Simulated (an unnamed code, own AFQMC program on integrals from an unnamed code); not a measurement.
# ScH2O+ (singlet): AFQMC on the coupled-cluster ladder at scale of all distances = 1.284, def2-TZVP

How near does AFQMC come to the top of the ladder for ScH2O+ (singlet)?

Computed with the unnamed code, Gaussian basis, and an in-house AFQMC program on its integrals; all values are calculated. Level: def2-TZVP, frozen cores.

Plan: CCSD(T) on RHF; CCSDT(Q) on RHF; PBE (unrestricted); r2SCAN (unrestricted); PBE0 (unrestricted); B3LYP (unrestricted); wB97M-V (unrestricted); B2PLYP (unrestricted); Phaseless AFQMC, CISD trial on RHF; UHF; CCSD(T) on UHF; CCSDT(Q) on UHF; Phaseless AFQMC, CISD trial on UHF.

13 further runs of the same task are left out: 13 that didn't finish.

### Step 1. What is computed

The geometry derives from a PBE0/def2-TZVP stationary point (not a proven minimum). All distances are scaled together.

4 atoms, charge 1, spin multiplicity 1.

Atoms are counted from 1 here; the program's logs count them from 0.

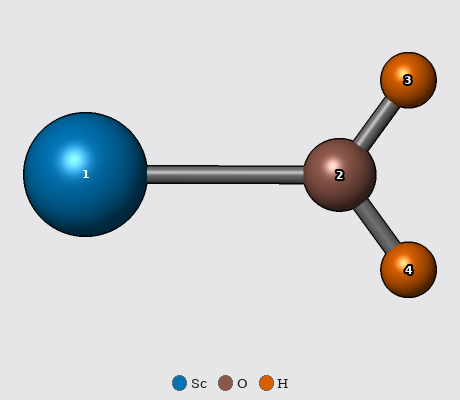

The geometry (scandium blue, oxygen brown, hydrogen orange); atoms are numbered from 1 in the order of the file.

### Step 2. CCSD(T) on RHF

in.yaml reads:

```yaml
crystal:
  periodic: [false, false, false]
  atoms:
    - {symbol: Sc, position_ang: [0.000000, 0.000000, 0.792411]}
    - {symbol: O, position_ang: [0.000000, 0.000000, -1.895813]}
    - {symbol: H, position_ang: [0.000000, 1.006159, -2.625007]}
    - {symbol: H, position_ang: [0.000000, -1.006159, -2.625007]}
basis:
  gaussian: {orbitals: def2-TZVP}
total_charge: 1
magnetization: {spin_polarized: false}
correlation: {method: ccsd_t, electrons: outside_noble_gas, hamiltonian_folder: ham}
```

Run with:

```sh
dft run in.yaml --threads 1 --pin off --events-out ev --progress --plain --max-ram 15360MiB --backend cuda --devices 0, --max-vram 18GiB
```

The log of the run (excerpt; [...] marks lines left out):

```text
Functional definition: HF
  name "HF"
  cite "Fock, Z. Phys. 61, 126 (1930) doi:10.1007/BF01340294"
  parent pbe
[...]
749 factors; integrals over basis functions are off by at most 9.0e-4 eV
[...]
mean field -22734.12133677 eV, -835.4635493854 hartree, gradient 2.2e-6 eV, S^2 0.000000; 17 other end points of the search recorded, 0 dependent functions left out; unrestricted orbitals would lower it
[...]
determinant -22734.12133677 eV, -835.4635493854 hartree, with singles and doubles -22742.98891404 eV, -835.7894268395 hartree
determinant -22733.17576593 eV, -835.4288002981 hartree, with singles and doubles -22741.70090187 eV, -835.7420932651 hartree
determinant -22733.17376189 eV, -835.4287266508 hartree, with singles and doubles -22741.70281042 eV, -835.7421634033 hartree
determinant -22732.94573487 eV, -835.4203468126 hartree, with singles and doubles -22741.54881492 eV, -835.7365041729 hartree
determinant -22732.81813762 eV, -835.4156577000 hartree, with singles and doubles -22741.41052100 eV, -835.7314219652 hartree
unrestricted determinant -22735.47130573 eV, -835.5131598296 hartree, S^2 1.0013
10 core orbitals not correlated: weight in the atoms' cores, before any rotation towards them, 0.999 or more for the frozen orbitals, at most 0.000 for the correlated occupied ones
reference -22734.12133677 eV, -835.4635493854 hartree; 5, 5 occupied and 73, 73 virtual orbitals, 749 factors
second order -8.25853324 eV of doubles, -0.00000000 eV of singles
cycle   1  -8.74864799 eV  change   -6.5e-1 eV  update   4.9e-2
[...]
cycle  43  -8.94760406 eV  change   -3.3e-7 eV  update   1.2e-5
perturbative correction -0.31927901 eV, -0.0117332874 hartree
Total energy: -22743.38821985 eV, -835.8041010573 hartree
```

It took 9.5 s on 1 × NVIDIA H100 80GB HBM3 with 1 thread of AMD EPYC 7R13 (Zen 3), shared host; peak host memory 1.7 GiB.

From the report: correlation -9.2669 eV; T1 0.073; largest double amplitude 0.34.

This run also writes the integrals to the folder ham.

### Step 3. CCSDT(Q) on RHF

Edit in.yaml of step 2 so:

```diff
@@ -11,2 +11,2 @@
 magnetization: {spin_polarized: false}
-correlation: {method: ccsd_t, electrons: outside_noble_gas, hamiltonian_folder: ham}
+correlation: {method: ccsdt_q, electrons: outside_noble_gas}
```

The command is unchanged.

The log of the run (excerpt; [...] marks lines left out):

```text
Functional definition: HF
  name "HF"
  cite "Fock, Z. Phys. 61, 126 (1930) doi:10.1007/BF01340294"
  parent pbe
[...]
1379 factors; integrals over basis functions are off by at most 2.4e-7 eV
[...]
mean field -22734.12134521 eV, -835.4635496957 hartree, gradient 2.2e-6 eV, S^2 0.000000; 17 other end points of the search recorded, 0 dependent functions left out; unrestricted orbitals would lower it
[...]
determinant -22734.12134521 eV, -835.4635496957 hartree, with singles and doubles -22742.98894209 eV, -835.7894278702 hartree
determinant -22733.17579462 eV, -835.4288013525 hartree, with singles and doubles -22741.70095619 eV, -835.7420952614 hartree
determinant -22733.17379109 eV, -835.4287277240 hartree, with singles and doubles -22741.70286551 eV, -835.7421654275 hartree
determinant -22732.94575748 eV, -835.4203476432 hartree, with singles and doubles -22741.54885764 eV, -835.7365057427 hartree
determinant -22732.81815885 eV, -835.4156584800 hartree, with singles and doubles -22741.41055879 eV, -835.7314233537 hartree
unrestricted determinant -22735.47131658 eV, -835.5131602282 hartree, S^2 1.0013
10 core orbitals not correlated: weight in the atoms' cores, before any rotation towards them, 0.999 or more for the frozen orbitals, at most 0.000 for the correlated occupied ones
reference -22734.12134521 eV, -835.4635496957 hartree; 5, 5 occupied and 73, 73 virtual orbitals, 1379 factors
second order -8.25855664 eV of doubles, -0.00000000 eV of singles
cycle   1  -8.27507908 eV  change   -1.7e-2 eV  update   1.0e-1
[...]
cycle  70  -9.26502671 eV  change    7.8e-8 eV  update   1.1e-6
perturbative correction -0.03404803 eV, -0.0012512422 hartree
Total energy: -22743.42041996 eV, -835.8052843895 hartree
```

Run time: 23 s. Hardware: 1 × NVIDIA H100 80GB HBM3 with 1 thread of AMD EPYC 7R13 (Zen 3), shared host; peak host memory 1.7 GiB.

From the report: correlation -9.2991 eV; T1 0.141; largest double amplitude 0.38.

### Step 4. PBE (unrestricted)

Edit in.yaml of step 3 so:

```diff
@@ -10,3 +10,4 @@
 total_charge: 1
-magnetization: {spin_polarized: false}
-correlation: {method: ccsdt_q, electrons: outside_noble_gas}
+magnetization: {spin_polarized: true, initial_magnetization: 0}
+hamiltonian: {xc: {name: PBE}}
+output: {orbitals: {seedname: orbitals}}
```

Run with:

```sh
dft run in.yaml --threads 1 --pin off --events-out ev --progress --plain --max-ram 5120MiB --backend cpu
```

The log of the run (excerpt; [...] marks lines left out):

```text
Functional definition: PBE
  name "PBE"
  cite "Perdew, Burke & Ernzerhof, Phys. Rev. Lett. 77, 3865 (1996) doi:10.1103/PhysRevLett.77.3865"
  parent pbe
[...]
687 factors; their error is unknown
[...]
mean field -22762.11955888 eV, -836.4924650701 hartree, gradient 3.1e-6 eV, S^2 0.946812; 9 other end points of the search recorded, 0 dependent functions left out
reference -22762.11960661 eV, -836.4924668239 hartree; 15, 15 occupied and 73, 73 virtual orbitals, 687 factors
Total energy: -22762.11960661 eV, -836.4924668239 hartree
```

Run time: 36 s. Hardware: 1 thread of AMD EPYC 7R13 (Zen 3), shared host; peak memory 1.7 GiB.

From the report: ⟨S²⟩ of the determinant 0.947 (pure singlet: 0.00). The determinant is far from a pure spin state, so its energy mixes those of several spin states (harmless only where they are near-degenerate, as at dissociation).

### Step 5. r2SCAN (unrestricted)

Edit in.yaml of step 4 so:

```diff
@@ -11,3 +11,2 @@
 magnetization: {spin_polarized: true, initial_magnetization: 0}
-hamiltonian: {xc: {name: PBE}}
-output: {orbitals: {seedname: orbitals}}
+hamiltonian: {xc: {name: r2SCAN}}
```

Same command.

The log of the run (excerpt; [...] marks lines left out):

```text
Functional definition: r2SCAN
  name "r2SCAN"
  cite "Furness, Kaplan, Ning, Perdew & Sun, J. Phys. Chem. Lett. 11, 8208 (2020) doi:10.1021/acs.jpclett.0c02405"
  cite "Furness, Kaplan, Ning, Perdew & Sun, J. Phys. Chem. Lett. 11, 9248 (2020) doi:10.1021/acs.jpclett.0c03077"
  parent r2scan
[...]
687 factors; their error is unknown
[...]
mean field -22768.29651219 eV, -836.7194639172 hartree, gradient 3.4e-6 eV, S^2 0.966447; 12 other end points of the search recorded, 0 dependent functions left out
reference -22768.29653586 eV, -836.7194647872 hartree; 15, 15 occupied and 73, 73 virtual orbitals, 687 factors
Total energy: -22768.29653586 eV, -836.7194647872 hartree
```

Run time: 83 s. Hardware: 1 thread of AMD EPYC 7R13 (Zen 3), shared host; peak memory 1.7 GiB.

From the report: ⟨S²⟩ of the determinant 0.966 (pure singlet: 0.00). The determinant is far from a pure spin state, so its energy mixes those of several spin states (harmless only where they are near-degenerate, as at dissociation).

### Step 6. PBE0 (unrestricted)

Edit in.yaml of step 5 so:

```diff
@@ -11,2 +11,3 @@
 magnetization: {spin_polarized: true, initial_magnetization: 0}
-hamiltonian: {xc: {name: r2SCAN}}
+hamiltonian: {xc: {name: PBE0}}
+output: {orbitals: {seedname: orbitals}}
```

The command is unchanged.

The log of the run (excerpt; [...] marks lines left out):

```text
Functional definition: PBE0
  name "PBE0"
  cite "Adamo & Barone, J. Chem. Phys. 110, 6158 (1999) doi:10.1063/1.478522"
  cite "Perdew, Burke & Ernzerhof, Phys. Rev. Lett. 77, 3865 (1996) doi:10.1103/PhysRevLett.77.3865"
  parent pbe
[...]
792 factors; their error is unknown
[...]
mean field -22762.83254634 eV, -836.5186668759 hartree, gradient 4.9e-6 eV, S^2 0.962052; 9 other end points of the search recorded, 0 dependent functions left out
reference -22762.83258310 eV, -836.5186682270 hartree; 15, 15 occupied and 73, 73 virtual orbitals, 792 factors
Total energy: -22762.83258310 eV, -836.5186682270 hartree
```

Run time: 22 s. Hardware: 1 thread of AMD EPYC 7R13 (Zen 3), shared host; peak memory 1.7 GiB.

From the report: ⟨S²⟩ of the determinant 0.962 (pure singlet: 0.00). The determinant is far from a pure spin state, so its energy mixes those of several spin states (harmless only where they are near-degenerate, as at dissociation).

### Step 7. B3LYP (unrestricted)

Edit in.yaml of step 6 so:

```diff
@@ -11,3 +11,2 @@
 magnetization: {spin_polarized: true, initial_magnetization: 0}
-hamiltonian: {xc: {name: PBE0}}
-output: {orbitals: {seedname: orbitals}}
+hamiltonian: {xc: {name: B3LYP}}
```

Same command.

The log of the run (excerpt; [...] marks lines left out):

```text
Functional definition: B3LYP
  name "B3LYP"
  cite "Stephens, Devlin, Chabalowski & Frisch, J. Phys. Chem. 98, 11623 (1994) doi:10.1021/j100096a001"
  cite "Becke, Phys. Rev. A 38, 3098 (1988) doi:10.1103/PhysRevA.38.3098"
  cite "Lee, Yang & Parr, Phys. Rev. B 37, 785 (1988) doi:10.1103/PhysRevB.37.785"
  cite "Vosko, Wilk & Nusair, Can. J. Phys. 58, 1200 (1980) doi:10.1139/p80-159"
[...]
792 factors; their error is unknown
[...]
mean field -22770.89109663 eV, -836.8148131368 hartree, gradient 4.4e-6 eV, S^2 0.955170; 9 other end points of the search recorded, 0 dependent functions left out
reference -22770.89132413 eV, -836.8148214974 hartree; 15, 15 occupied and 73, 73 virtual orbitals, 792 factors
Total energy: -22770.89132413 eV, -836.8148214974 hartree
```

It took 30 s on 1 thread of AMD EPYC 7R13 (Zen 3), shared host; peak memory 1.7 GiB.

From the report: ⟨S²⟩ of the determinant 0.955 (pure singlet: 0.00). The determinant is far from a pure spin state, so its energy mixes those of several spin states (harmless only where they are near-degenerate, as at dissociation).

### Step 8. wB97M-V (unrestricted)

Edit in.yaml of step 7 so:

```diff
@@ -11,2 +11,3 @@
 magnetization: {spin_polarized: true, initial_magnetization: 0}
-hamiltonian: {xc: {name: B3LYP}}
+hamiltonian: {xc: {name: wB97M-V}}
+output: {orbitals: {seedname: orbitals}}
```

Launched as before.

The log of the run (excerpt; [...] marks lines left out):

```text
Functional definition: wB97M-V
  name "wB97M-V"
  cite "Mardirossian & Head-Gordon, J. Chem. Phys. 144, 214110 (2016) doi:10.1063/1.4952647"
  cite "Becke, J. Chem. Phys. 107, 8554 (1997) doi:10.1063/1.475007"
  cite "Vydrov & Van Voorhis, J. Chem. Phys. 133, 244103 (2010) doi:10.1063/1.3521275"
  # Of w^i u^j: cxij and so on, Table III.
[...]
  gx(w, u) = 1 - cx + cx01*u + cx10*w
  gss(w, u) = css00 + css04*u^4 + css10*w + css20*w^2 + css43*w^4*u^3
  gos(w, u) = cos00 + cos10*w + (cos20 + cos21*u)*w^2 + (cos60 + cos61*u)*w^6
[...]
      + integral(e_c_pw_mod_opposite_spin*gos(b97_w_opposite, b97_u_opposite)) + vv10(b, c)
756 factors; their error is unknown
167 factors; integrals over basis functions are off by at most 1.2e-4 eV
[...]
mean field -22768.35727848 eV, -836.7216970374 hartree, gradient 2.8e-6 eV, S^2 0.858370; 5 other end points of the search recorded, 0 dependent functions left out
reference -22768.35733154 eV, -836.7216989871 hartree; 15, 15 occupied and 73, 73 virtual orbitals, 756 factors
Total energy: -22768.35733154 eV, -836.7216989871 hartree
```

Run time: 3.1 min. Hardware: 1 thread of AMD EPYC 7R13 (Zen 3), shared host; peak memory 1.7 GiB.

From the report: ⟨S²⟩ of the determinant 0.858 (pure singlet: 0.00). The determinant is far from a pure spin state, so its energy mixes those of several spin states (harmless only where they are near-degenerate, as at dissociation).

### Step 9. B2PLYP (unrestricted)

Edit in.yaml of step 8 so:

```diff
@@ -11,3 +11,3 @@
 magnetization: {spin_polarized: true, initial_magnetization: 0}
-hamiltonian: {xc: {name: wB97M-V}}
-output: {orbitals: {seedname: orbitals}}
+hamiltonian: {xc: {name: B2PLYP}}
+correlation: {electrons: outside_noble_gas}
```

Same command.

The log of the run (excerpt; [...] marks lines left out):

```text
Functional definition: B2PLYP
  name "B2PLYP"
  cite "Grimme, J. Chem. Phys. 124, 034108 (2006) doi:10.1063/1.2148954"
  cite "Becke, Phys. Rev. A 38, 3098 (1988) doi:10.1103/PhysRevA.38.3098"
  cite "Lee, Yang & Parr, Phys. Rev. B 37, 785 (1988) doi:10.1103/PhysRevB.37.785"
[...]
749 factors; integrals over basis functions are off by at most 9.0e-4 eV
[...]
mean field -22760.18105989 eV, -836.4212265461 hartree, gradient 5.2e-9 eV, S^2 1.000461; 12 other end points of the search recorded, 0 dependent functions left out
10 core orbitals not correlated: weight in the atoms' cores, before any rotation towards them, 1.000 or more for the frozen orbitals, at most 0.000 for the correlated occupied ones
reference -22760.18120248 eV, -836.4212317863 hartree; 5, 5 occupied and 73, 73 virtual orbitals, 749 factors
second order -9.51539074 eV of doubles, -0.00000000 eV of singles
Total energy: -22762.75035798 eV, -836.5156465095 hartree
```

It took 79 s on 1 thread of AMD EPYC 7R13 (Zen 3), shared host; peak memory 1.7 GiB.

From the report: ⟨S²⟩ of the determinant 1.000 (pure singlet: 0.00). The determinant is far from a pure spin state, so its energy mixes those of several spin states (harmless only where they are near-degenerate, as at dissociation).

### Step 10. Phaseless AFQMC, CISD trial on RHF

It reads the integrals that the CCSD(T) run on this determinant wrote.

Run with:

```sh
afqmc ham --method phaseless --trial cisd --walkers 2300 --populations 20 --least-time 60 --time-step 0.005 --steps-per-block 50 --equilibration-blocks 40 --max-blocks 4000 --target-error 0.00038 --factor-cut 1e-05 --seed 4602 --release-times 0.24,0.6,1.2,2,3,4.2 --release-step 0.04 --release-every 3 --taylor-order 6
```

The log of the run:

```text
orbitals 78  electrons 5 5  factors 595 of 749
reference energy -835.46354939 Eh
CCSD correlation -0.32881857 Eh in 50 cycles, weight of the determinant in the CISD state 0.6674
energy of the start -835.792368 Eh
 block  time / (1/Eh)  mean weight  energy / Eh
     1     0.250  0.9997  -835.789907
     2     0.500  1.0000  -835.793138
     3     0.750  1.0002  -835.795853
     4     1.000  0.9993  -835.796712
     5     1.250  1.0000  -835.797765
     6     1.500  0.9989  -835.800953
     7     1.750  1.0008  -835.798880
     8     2.000  1.0005  -835.800260
     9     2.250  1.0001  -835.799358
    10     2.500  0.9999  -835.801503
    11     2.750  1.0000  -835.802064
    21     5.250  0.9998  -835.804248
    31     7.750  1.0002  -835.803382
    41    10.250  1.0002  -835.801886
    51    12.750  0.9994  -835.806834
    61    15.250  0.9999  -835.799199
    71    17.750  1.0000  -835.801381
    81    20.250  0.9994  -835.805989
    91    22.750  1.0002  -835.810021
   101    25.250  1.0002  -835.803658
   111    27.750  1.0000  -835.803843
   121    30.250  0.9996  -835.799640
   131    32.750  0.9997  -835.803670
   141    35.250  0.9999  -835.809728
   151    37.750  1.0003  -835.806557
   161    40.250  1.0001  -835.804457
   171    42.750  1.0007  -835.802354
   181    45.250  0.9998  -835.805219
   191    47.750  1.0000  -835.807760
   201    50.250  0.9998  -835.797063
   211    52.750  1.0003  -835.803018
   221    55.250  1.0002  -835.812322
   231    57.750  1.0002  -835.801608
   241    60.250  1.0003  -835.807533
   251    62.750  1.0005  -835.805063
   261    65.250  0.9997  -835.802567
   271    67.750  0.9997  -835.805486
   281    70.250  1.0000  -835.806752
   291    72.750  0.9999  -835.807680
   301    75.250  1.0001  -835.807804
   311    77.750  1.0001  -835.807383
   321    80.250  1.0003  -835.805648
   331    82.750  1.0002  -835.805506
   341    85.250  1.0005  -835.802656
   351    87.750  1.0000  -835.808738
   361    90.250  1.0001  -835.800921
   371    92.750  1.0002  -835.802537
   381    95.250  0.9996  -835.804001
   391    97.750  0.9992  -835.808628
   401   100.250  1.0001  -835.801373
   411   102.750  1.0008  -835.804853
   421   105.250  0.9993  -835.807421
   431   107.750  0.9999  -835.810588
error from the spread of 20 populations
released: time / (1/Eh)  energy / Eh  error  mean overlap
  0.24  -835.805129  0.000300  0.9959
  0.60  -835.804786  0.000293  0.9900
  1.20  -835.804651  0.000327  0.9851
  2.00  -835.804903  0.000362  0.9701
  3.00  -835.804175  0.001004  0.9545
  4.20  -835.803581  0.001769  0.9515
energy -835.805221 +/- 0.000268 Eh
```

Hardware: 1 × NVIDIA H100 80GB HBM3 with 2 threads of AMD EPYC 7R13 (Zen 3), shared host.

Energy -22743.4187 ± 0.0073 eV. Caveats: constraint bias not in the error.

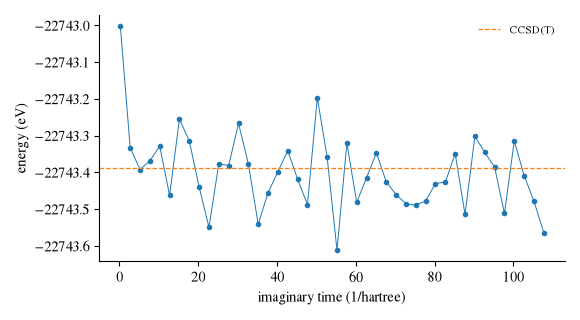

Block energies along the walk.

### Step 11. UHF

Edit in.yaml of step 9 so:

```diff
@@ -11,3 +11,3 @@
 magnetization: {spin_polarized: true, initial_magnetization: 0}
-hamiltonian: {xc: {name: B2PLYP}}
-correlation: {electrons: outside_noble_gas}
+hamiltonian: {xc: hf}
+output: {orbitals: {seedname: orbitals}}
```

Run with:

```sh
dft run in.yaml --threads 1 --pin off --events-out ev --progress --plain --max-ram 15360MiB --backend cuda --devices 0, --max-vram 18GiB
```

The log of the run (excerpt; [...] marks lines left out):

```text
Functional definition: HF
  name "HF"
  cite "Fock, Z. Phys. 61, 126 (1930) doi:10.1007/BF01340294"
  parent pbe
[...]
949 factors; their error is unknown
[...]
mean field -22735.47107605 eV, -835.5131513889 hartree, gradient 8.3e-6 eV, S^2 1.001344; 12 other end points of the search recorded, 0 dependent functions left out
reference -22735.47107605 eV, -835.5131513889 hartree; 15, 15 occupied and 73, 73 virtual orbitals, 949 factors
Total energy: -22735.47107605 eV, -835.5131513889 hartree
```

Wall time 2.6 s (1 × NVIDIA H100 80GB HBM3 with 1 thread of AMD EPYC 7R13 (Zen 3), shared host); peak host memory 1.7 GiB.

From the report: ⟨S²⟩ of the determinant 1.001 (pure singlet: 0.00). The determinant is far from a pure spin state, so its energy mixes those of several spin states (harmless only where they are near-degenerate, as at dissociation).

### Step 12. CCSD(T) on UHF

Edit in.yaml of step 11 so:

```diff
@@ -11,3 +11,2 @@
 magnetization: {spin_polarized: true, initial_magnetization: 0}
-hamiltonian: {xc: hf}
-output: {orbitals: {seedname: orbitals}}
+correlation: {method: ccsd_t, electrons: outside_noble_gas, hamiltonian_folder: ham}
```

The command is unchanged.

The log of the run (excerpt; [...] marks lines left out):

```text
Functional definition: HF
  name "HF"
  cite "Fock, Z. Phys. 61, 126 (1930) doi:10.1007/BF01340294"
  parent pbe
[...]
749 factors; integrals over basis functions are off by at most 9.0e-4 eV
[...]
mean field -22735.47130573 eV, -835.5131598297 hartree, gradient 2.2e-10 eV, S^2 1.001344; 36 other end points of the search recorded, 0 dependent functions left out
determinant -22735.47130573 eV, -835.5131598297 hartree, with singles and doubles -22743.42930308 eV, -835.8056108380 hartree
determinant -22735.47113305 eV, -835.5131534838 hartree, with singles and doubles -22743.42757446 eV, -835.8055473126 hartree
determinant -22735.41566774 eV, -835.5111151712 hartree, with singles and doubles -22743.37613628 eV, -835.8036569943 hartree
determinant -22735.38844228 eV, -835.5101146539 hartree, with singles and doubles -22743.34156095 eV, -835.8023863742 hartree
[...]
determinant -22734.21113141 eV, -835.4668492775 hartree, with singles and doubles -22743.07298512 eV, -835.7925163946 hartree
determinant -22734.12133677 eV, -835.4635493854 hartree, with singles and doubles -22743.09102308 eV, -835.7931792776 hartree
10 core orbitals not correlated: weight in the atoms' cores, before any rotation towards them, 1.000 or more for the frozen orbitals, at most 0.000 for the correlated occupied ones
reference -22735.47130573 eV, -835.5131598297 hartree; 5, 5 occupied and 73, 73 virtual orbitals, 749 factors
second order -7.72729882 eV of doubles, -0.00000000 eV of singles
cycle   1  -8.01894673 eV  change   -6.1e-7 eV  update   7.6e-6
[...]
cycle  12  -8.01896827 eV  change   -1.8e-6 eV  update   9.8e-7
perturbative correction -0.29027481 eV, -0.0106674024 hartree
WARN: the results are in doubt because among natural orbitals full CI differs from the method by +0.394 eV
Total energy: -22743.78054881 eV, -835.8185188807 hartree
In doubt: among natural orbitals full CI differs from the method by +0.394 eV
```

It took 14 s on 1 × NVIDIA H100 80GB HBM3 with 1 thread of AMD EPYC 7R13 (Zen 3), shared host; peak host memory 1.7 GiB.

From the report: ⟨S²⟩ of the determinant 1.001 (pure singlet: 0.00); correlation -8.3092 eV; T1 0.029; largest double amplitude 0.34. The determinant is far from a pure spin state, so its energy mixes those of several spin states (harmless only where they are near-degenerate, as at dissociation). The program marks this result as in doubt; its last lines say why.

This run also writes the integrals to the folder ham.

(Part 1 of 2 ends here.)
